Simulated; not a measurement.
# NaCrO2 (R-3m): phonons up a ladder of methods, part 4 of 5

Aim: how much do the phonons of NaCrO2 (R-3m) hang on the functional and the potentials, and what does each cost?

DFT PBEsol, scalar-relativistic, plane waves, PAW; PAW set soft_1 (the session's first sound run).

So far. Step 7 (The orders compared): The start carried on is the antiferromagnetic, q = (0, 0, 0.5) one. Step 9 (Tight relaxation): The largest force component left is 0.15 meV/Å and the pressure is -0.001 GPa, within the tolerances set. The cell now holds 9.97 Å³/atom. Within 0.01 Å the structure now has space group C2/m, not the R-3m of the start.

## (10) Phonons at this level, level PBEsol, PAW; PAW set soft 1 (continued)

Activity x (w_L - w)^4 (n + 1)/w, 532 nm, 300 K; the tensors are static ones, while 532 nm light lies above the computed direct gap, where resonance would change the heights; modes without the macroscopic field alone. Raman lines, with heights relative to the strongest:

```
position (cm⁻¹)  lines merged  relative intensity
            188             1                 0.0
            192             3                 0.0
            228             1                 0.0
            240             1                 0.0
            279             1                 0.0
            295             1                 0.0
            304             1                 0.0
            434             2                 6.8
            435             1                 0.0
            442             1                 0.0
            445             1                 100
            449             2                 0.0
            460             1                 0.0
            490             1                 0.0
            549             1                 0.0
            551             1                 0.0
            554             1                  96
```

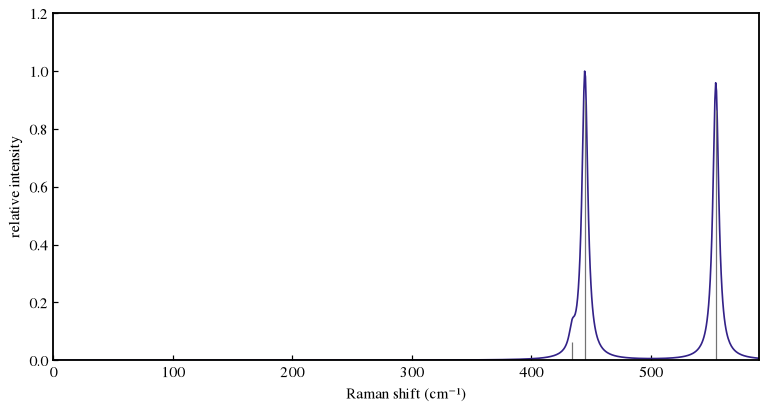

The Raman spectrum, broadened with Lorentzians of width 6 cm⁻¹; bars mark the lines.

Acoustic zeros apart, the lowest mode solved is real, 188 cm⁻¹.

## (11) Relaxation at the next level, U eff Cr: 3.7 eV, level PBEsol+U, PAW; PAW set soft 1

A Hubbard U localises the open shell, which can open a gap and change the screening of the modes. The cell is relaxed at this level first, starting from the base cell; the level goes from PBEsol, PAW; PAW set soft_1 to PBEsol+U, PAW; PAW set soft_1.

This step: DFT PBEsol+U, scalar-relativistic, plane waves, PAW; PAW set soft_1.

The input, input.yaml:

```yaml
crystal:
  lattice:
    - [2.9785473711, 0.0, 0.0]
    - [0.0, 5.0385455574, -0.0257337141]
    - [1.4892736855, 0.8136522385, 5.3097666539]
  atoms:
    - { symbol: Na, position: [0.25, 0.75, 0.5] }
    - { symbol: Na, position: [0.75, 0.25, 0.5] }
    - { symbol: Cr, position: [0.0, 0.0, 0.0], spin: 2.52 }
    - { symbol: Cr, position: [0.5, 0.5, 0.0], spin: -2.52 }
    - { symbol: O, position: [0.5993802497, 0.8683058011, 0.8012395005] }
    - { symbol: O, position: [0.0993802497, 0.3683058011, 0.8012395005] }
    - { symbol: O, position: [0.9006197503, 0.6316941989, 0.1987604995] }
    - { symbol: O, position: [0.4006197503, 0.1316941989, 0.1987604995] }
kpoints:
  mp_grid: { grid: [8, 6, 8] }
hamiltonian:
  xc: pbesol
  hubbard:
    sites: [{ species: Cr, l: d, u_eff: 3.7 }]
    projectors: ortho-atomic
  pseudopotentials: { kind: paw, paw: { folder: soft_1 }, xc_functional: pbe }
scf:
  occupations: { method: gaussian, width: 0.02 }
output:
  forces: true
  stress: true
  eigenvalues: true
  populations: true
magnetization:
  spin_polarized: true
relax:
  adjacent_minimum: "off"
  f_tol: 0.001
  max_steps: 60
  cell: { stress_tol: 0.01 }
```

On the command line:

```sh
> dft run input.yaml --threads 8 --pin off --max-ram 16384MiB --backend cpu --events-out ev --progress --plain --runs-dir out
```

Numbers of over 12 decimals in the logs are rounded to 6 here.

Output:

```text
[...]
Crystal: 8 atoms, lattice volume = 79.749 Å³
Basis set: ecut = 420 eV, 1555 PW (Γ), exchange–correlation on 40×72×80 points (8 copies of the dense FFT grid, shifted against one another)
Bands: 46, of which v1, the nominal top of the filled ones, is band 35 counted from 1 (34 counted from 0)
Symmetry: 4 space group operations
[...]
--- Löwdin populations: 8 sites ---
  site symbol       q [e]    m [muB]
     0     Na      8.2668    -0.0000
     1     Na      8.2668    -0.0000
     2     Cr     12.8044     2.9355
     3     Cr     12.8044    -2.9355
     4      O      6.8825    -0.0073
     5      O      6.8825     0.0073
     6      O      6.8825     0.0073
     7      O      6.8825    -0.0073
  spilling = 0.004680 (of n_electrons = 70.000000)
[key lines of the parts left out:]
SCF converged after 7 iterations
Magnetization: 0.0000 μB (35.0000 up, 35.0000 down)
Free energy (F): -11894.457178 eV
Fermi energy:    10.626218 eV
P = ⅓ Tr σ = 0.0016 GPa (0.016 kbar)
```

Wall time 76 s (8 threads of Intel Xeon at 2.70GHz, shared host); peak memory 1.3 GiB; 7.8 min of CPU time.

The steps of the relaxation:

```
step  energy less that of the first step (eV)  largest force component (eV/Å)  pressure (GPa)  volume (Å³)
   1                                   0.0000                          0.1620            4.33        79.75
   2                                  -0.0325                          0.0900            1.85        80.84
   3                                  -0.0355                          0.0051            0.13        81.64
   4                                  -0.0353                          0.0019            0.00        81.73
   5                                  -0.0353                          0.0010           -0.01        81.73
   6                                  -0.0353                          0.0051            0.00        81.73
   7                                  -0.0353                          0.0002            0.00        81.73
  8*                                  -0.0417                          0.0001            0.13        81.73
   9                                  -0.0415                          0.0008            0.00        81.81
  10                                  -0.0415                          0.0047            0.02        81.81
  11                                  -0.0415                          0.0003            0.00        81.81
 12*                                  -0.0417                          0.0003            0.00        81.81
```

Relaxation steps marked * repeat the geometry before them on a plane-wave basis chosen anew for their cell, so energy and pressure can jump there. Relaxation steps 6, 10 were tried and not accepted.

Forces are held to the 4 operations that the run works with; a distortion that breaks them can't arise in this run.

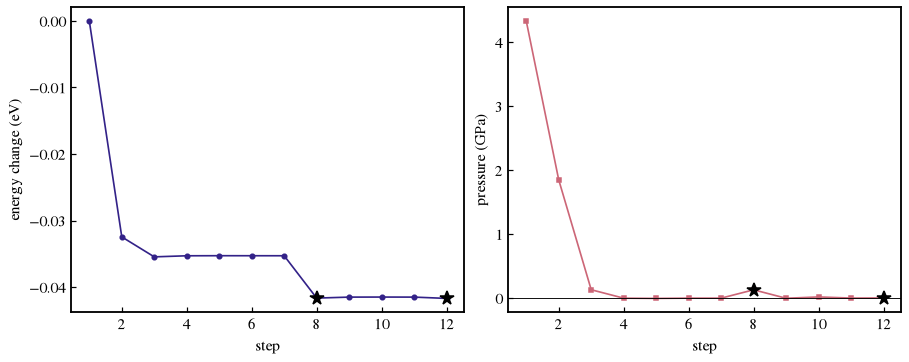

Energy and pressure along the relaxation. Stars mark steps on a basis chosen anew.

```
     cell as run  before  after  change
           a (Å)   2.979  2.999  +0.7 %
           b (Å)   5.039  5.147  +2.2 %
           c (Å)   5.574  5.571  -0.1 %
           α (°)   81.89  81.36  -0.7 %
           β (°)   74.50  74.39  -0.2 %
volume (Å³/atom)    9.97  10.23  +2.6 %
```

The relaxed structure:

```cif
data_structure
_symmetry_space_group_name_H-M 'P 1'
_symmetry_Int_Tables_number 1
_cell_length_a 2.9990
_cell_length_b 5.1472
_cell_length_c 5.5708
_cell_angle_alpha 81.356
_cell_angle_beta 74.385
_cell_angle_gamma 90.000
_cell_volume 81.81
loop_
_atom_site_label
_atom_site_type_symbol
_atom_site_fract_x
_atom_site_fract_y
_atom_site_fract_z
_atom_site_occupancy
Na1 Na 0.25000 0.75000 0.50000 1
Na2 Na 0.75000 0.25000 0.50000 1
Cr3 Cr 0.00000 0.00000 0.00000 1
Cr4 Cr 0.50000 0.50000 0.00000 1
O5 O 0.59913 0.86731 0.80175 1
O6 O 0.09913 0.36731 0.80175 1
O7 O 0.90087 0.63269 0.19825 1
O8 O 0.40087 0.13269 0.19825 1
```

Numbers from this step:

- absolute magnetization: 6.348 μB
- site moments: 5.59e-16, -5.59e-16, 2.470, -2.470, -0.008625, 0.008625, 0.008625, -0.008625 μB
- pressure: 0.001611 GPa
- gap on the k-mesh: 3.138 eV
- volume per atom: 10.23 Å³
- gap by spin: 3.138, 3.138 eV
- direct gap on mesh: 3.147 eV

The volume is 10.23 Å³/atom, +2.6 % against the base level.

## (12) Phonons at this level, level PBEsol+U, PAW; PAW set soft 1, U eff Cr: 3.7 eV

Phonons at this level's own cell.

input.yaml, the sections that differ from step 11:

```yaml
crystal:
  lattice:
    - [2.9989819529, 0.0, 0.0]
    - [0.0, 5.1472256555, -0.0100817281]
    - [1.4994909764, 0.847636162, 5.2978503038]
  atoms:
    - { symbol: Na, position: [0.25, 0.75, 0.5] }
    - { symbol: Na, position: [0.75, 0.25, 0.5] }
    - { symbol: Cr, position: [0.0, 0.0, 0.0], spin: 2.72 }
    - { symbol: Cr, position: [0.5, 0.5, 0.0], spin: -2.72 }
    - { symbol: O, position: [0.599125573, 0.8673067972, 0.8017488541] }
    - { symbol: O, position: [0.099125573, 0.3673067972, 0.8017488541] }
    - { symbol: O, position: [0.900874427, 0.6326932028, 0.1982511459] }
    - { symbol: O, position: [0.400874427, 0.1326932028, 0.1982511459] }
scf:
  occupations: { method: gaussian, width: 0.02 }
  convergence: { dr2_threshold: 1.0e-10 }
output:
  eigenvalues: true
  populations: true
phonons:
  method: dfpt
  dielectric: true
  rigid_motions: translations
# kpoints, hamiltonian, magnetization: as in step 11
# relax: removed
```

Output:

```text
[...]
Crystal: 8 atoms, lattice volume = 81.806 Å³
Basis set: ecut = 420 eV, 1587 PW (Γ), exchange–correlation on 80×72×80 points (8 copies of the dense FFT grid, shifted against one another)
Bands: 46, of which v1, the nominal top of the filled ones, is band 35 counted from 1 (34 counted from 0)
Symmetry: 4 space group operations
[...]
k-points: 114 of 384
[...]
560.68      1             0.0000
        632.09      1            13.1770
--- Löwdin populations: 8 sites ---
  site symbol       q [e]    m [muB]
     0     Na      8.2668    -0.0000
     1     Na      8.2668    -0.0000
     2     Cr     12.8044     2.9355
     3     Cr     12.8044    -2.9355
     4      O      6.8825    -0.0073
     5      O      6.8825     0.0073
     6      O      6.8825     0.0073
     7      O      6.8825    -0.0073
  spilling = 0.004680 (of n_electrons = 70.000000)
[key lines of the parts left out:]
SCF converged after 4 iterations
Magnetization: 0.0000 μB (35.0000 up, 35.0000 down)
Free energy (F): -11894.457178 eV
Fermi energy:    10.626218 eV
```

Elapsed: 9.8 min, on 8 threads; peak memory 7.9 GiB.

Without the LO-TO term. Patterns of degenerate modes are one choice out of their space. Modes at Γ, with each element's share of the kinetic energy:

```
mode  frequency (cm⁻¹)  Na %  Cr %  O %
   1               0.0    21    49   30
   2               0.0    21    49   30
   3               0.0    21    49   30
   4             185.1    78    18    4
   5             187.4    78    18    4
   6             187.9    98     0    2
   7             238.7    99     0    1
   8             241.3     0    82   18
   9             259.1     0    83   17
  10             286.8   100     0    0
  11             299.1    78    10   12
  12             352.1     0    76   24
  13             435.6     2     0   98
  14             436.4     0     0  100
  15             442.0     0     0  100
  16             446.9     0     0  100
  17             447.1     0    18   82
  18             462.7     1    33   66
  19             464.1     1    33   66
  20             470.5     0     2   98
  21             502.0     0    39   61
  22             546.0     0     0  100
  23             554.6     0    41   58
  24             560.7     1     0   99
```

The highest optical mode at the zone centre (no LO-TO term) is 560.7 cm⁻¹, +6.3 cm⁻¹ against the base run, at a volume +2.6 % from the base. Acoustic zeros apart, the lowest mode solved is real, 185 cm⁻¹.

## (13) Relaxation at the next level, level LDA, PAW; PAW set soft 1

LDA is the simplest rung. It overbinds, so a smaller cell is to be expected. The cell is relaxed at this level first, starting from the base cell; the level goes from PBEsol, PAW; PAW set soft_1 to LDA, PAW; PAW set soft_1.

This step: DFT LDA, scalar-relativistic, plane waves, PAW; PAW set soft_1.

The input, input.yaml:

```yaml
crystal:
  lattice:
    - [2.9785473711, 0.0, 0.0]
    - [0.0, 5.0385455574, -0.0257337141]
    - [1.4892736855, 0.8136522385, 5.3097666539]
  atoms:
    - { symbol: Na, position: [0.25, 0.75, 0.5] }
    - { symbol: Na, position: [0.75, 0.25, 0.5] }
    - { symbol: Cr, position: [0.0, 0.0, 0.0], spin: 2.52 }
    - { symbol: Cr, position: [0.5, 0.5, 0.0], spin: -2.52 }
    - { symbol: O, position: [0.5993802497, 0.8683058011, 0.8012395005] }
    - { symbol: O, position: [0.0993802497, 0.3683058011, 0.8012395005] }
    - { symbol: O, position: [0.9006197503, 0.6316941989, 0.1987604995] }
    - { symbol: O, position: [0.4006197503, 0.1316941989, 0.1987604995] }
kpoints:
  mp_grid: { grid: [8, 6, 8] }
hamiltonian:
  xc: lda
  pseudopotentials: { kind: paw, paw: { folder: soft_1 }, xc_functional: pbe }
scf:
  occupations: { method: gaussian, width: 0.02 }
output:
  forces: true
  stress: true
  eigenvalues: true
  populations: true
magnetization:
  spin_polarized: true
relax:
  adjacent_minimum: "off"
  f_tol: 0.001
  max_steps: 60
  cell: { stress_tol: 0.01 }
```

Output:

```text
[...]
Crystal: 8 atoms, lattice volume = 79.749 Å³
Basis set: ecut = 420 eV, 1555 PW (Γ)
Bands: 46, of which v1, the nominal top of the filled ones, is band 35 counted from 1 (34 counted from 0)
Symmetry: 4 space group operations
[...]
k-points: 114 of 384
[...]
Starting moments: Σ|m| = 5.04 μB on 2 of 8 sites
[...]
--- Löwdin populations: 8 sites ---
  site symbol       q [e]    m [muB]
     0     Na      8.2647    -0.0000
     1     Na      8.2647    -0.0000
     2     Cr     12.9809     2.6031
     3     Cr     12.9809    -2.6031
     4      O      6.8056     0.0175
     5      O      6.8056    -0.0175
     6      O      6.8056    -0.0175
     7      O      6.8056     0.0175
  spilling = 0.004089 (of n_electrons = 70.000000)
[key lines of the parts left out:]
SCF converged after 9 iterations
Magnetization: 0.0000 μB (35.0000 up, 35.0000 down)
Free energy (F): -11805.713367 eV
Fermi energy:    11.975980 eV
P = ⅓ Tr σ = -0.0047 GPa (-0.047 kbar)
```

Elapsed: 78 s, on 8 threads; peak memory 0.95 GiB.

Step by step:

```
step  energy less that of the first step (eV)  largest force component (eV/Å)  pressure (GPa)  volume (Å³)
   1                                   0.0000                          0.2056           -7.04        79.75
   2                                  -0.0658                          0.0591           -3.40        77.88
   3                                  -0.0905                          0.0088            0.26        76.03
   4                                  -0.0901                          0.0018            0.00        76.15
   5                                  -0.0902                          0.0075           -0.02        76.13
   6                                  -0.0901                          0.0003            0.00        76.14
  7*                                  -0.0800                          0.0007           -0.23        76.14
   8                                  -0.0806                          0.0005            0.00        76.02
   9                                  -0.0806                          0.0013            0.00        76.02
  10                                  -0.0805                          0.0002            0.00        76.02
 11*                                  -0.0801                          0.0002            0.00        76.02
```

Relaxation steps marked * repeat the geometry before them on a plane-wave basis chosen anew for their cell, so energy and pressure can jump there. Relaxation step 5 was tried and not accepted.

The run keeps the 4 symmetry operations that it works with, so distortions that break them were not tested.

```
     cell as run  before  after  change
           a (Å)   2.979  2.942  -1.2 %
           b (Å)   5.039  4.939  -2.0 %
           c (Å)   5.574  5.487  -1.6 %
           α (°)   81.89  82.14  +0.3 %
           β (°)   74.50  74.45  -0.1 %
volume (Å³/atom)    9.97   9.50  -4.7 %
```

The atoms that moved most (Å, as changes of fractional coordinates times the final cell):

```
atom     dx      dy      dz  length
  O5  0.000   0.002  -0.014   0.014
  O6  0.000   0.002  -0.014   0.014
  O7  0.000  -0.002   0.014   0.014
  O8  0.000  -0.002   0.014   0.014
```

Final coordinates:

```cif
data_structure
_symmetry_space_group_name_H-M 'P 1'
_symmetry_Int_Tables_number 1
_cell_length_a 2.9416
_cell_length_b 4.9389
_cell_length_c 5.4869
_cell_angle_alpha 82.137
_cell_angle_beta 74.451
_cell_angle_gamma 90.000
_cell_volume 76.02
loop_
_atom_site_label
_atom_site_type_symbol
_atom_site_fract_x
_atom_site_fract_y
_atom_site_fract_z
_atom_site_occupancy
Na1 Na 0.25000 0.75000 0.50000 1
Na2 Na 0.75000 0.25000 0.50000 1
Cr3 Cr 0.00000 0.00000 0.00000 1
Cr4 Cr 0.50000 0.50000 0.00000 1
O5 O 0.60069 0.86912 0.79863 1
O6 O 0.10069 0.36912 0.79863 1
O7 O 0.89931 0.63088 0.20137 1
O8 O 0.39931 0.13088 0.20137 1
```

This step gave:

- absolute magnetization: 5.626 μB
- site moments: 7.78e-16, -7.77e-16, 2.195, -2.195, 0.01321, -0.01321, -0.01321, 0.01321 μB
- pressure: -0.004668 GPa
- gap on the k-mesh: 1.040 eV
- volume per atom: 9.502 Å³
- gap by spin: 1.040, 1.040 eV
- direct gap on mesh: 1.042 eV

The volume is 9.50 Å³/atom, -4.7 % against the base level.

The cell shrank by 4.7 % in volume. First to last step the energy falls by 0.080 eV, across changes of basis; the largest move, 0.014 Å, is that of O5 and 3 other atoms alike.

(Part 4 of 5 ends here.)

[Logs are printed without paths, hosts, clocks, repeated set-up lines and the standing remarks that a program may print on its own settings, such as how far it seeks lower states.]

[Hosts, paths, dates, database ids (printed as entryN), source tags and the programs' standing remarks are cut or masked in the printed files.]
